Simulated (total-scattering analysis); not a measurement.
# S(Q) of amorphous CdS

600 atoms of amorphous CdS at 300 K were simulated by classical molecular dynamics, Stillinger-Weber II-VI potential (Zhou et al., Phys. Rev. B 88, 085309 (2013)). The density is 4.37 g/cm³. All curves are averages over 8.4 ps. How it was made: 600 atoms placed at random at 5.1 g/cm³, melted at 2600 K for 8 ps, cooled at 50 K/ps. So fast a quench leaves no time for crystals.

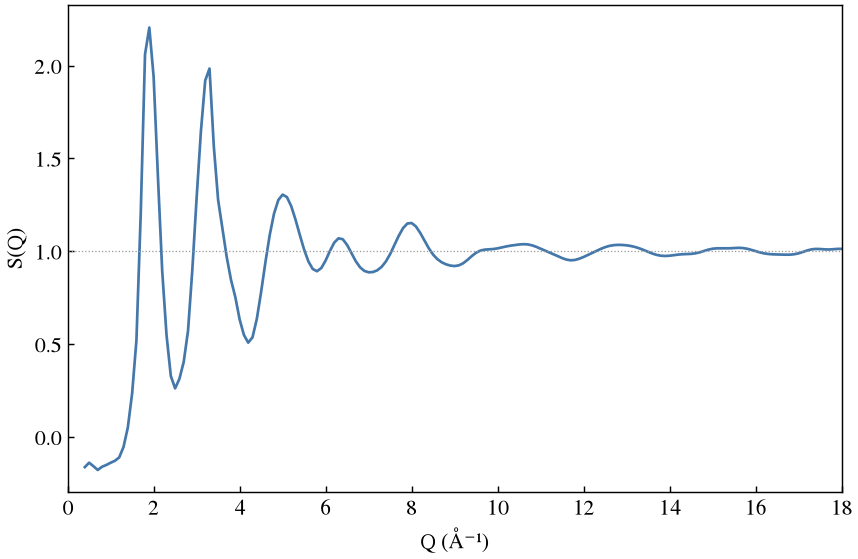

The highest peak, about 2.2, stands at 1.87 Å⁻¹. The curve is the one for X-rays. Further peaks follow at 3.3 and 5.0 Å⁻¹, lower and lower as S(Q) settles to 1. S(Q) may fall below zero in this (Faber–Ziman) form, because a smooth part from the difference between the atoms, ⟨f²⟩ − ⟨f⟩², is taken off first.

Run time: 1.8 min on 1 thread of Arm Neoverse V2, shared host (LAMMPS, dynamics of 91776 steps in all, CdS, 600 atoms).
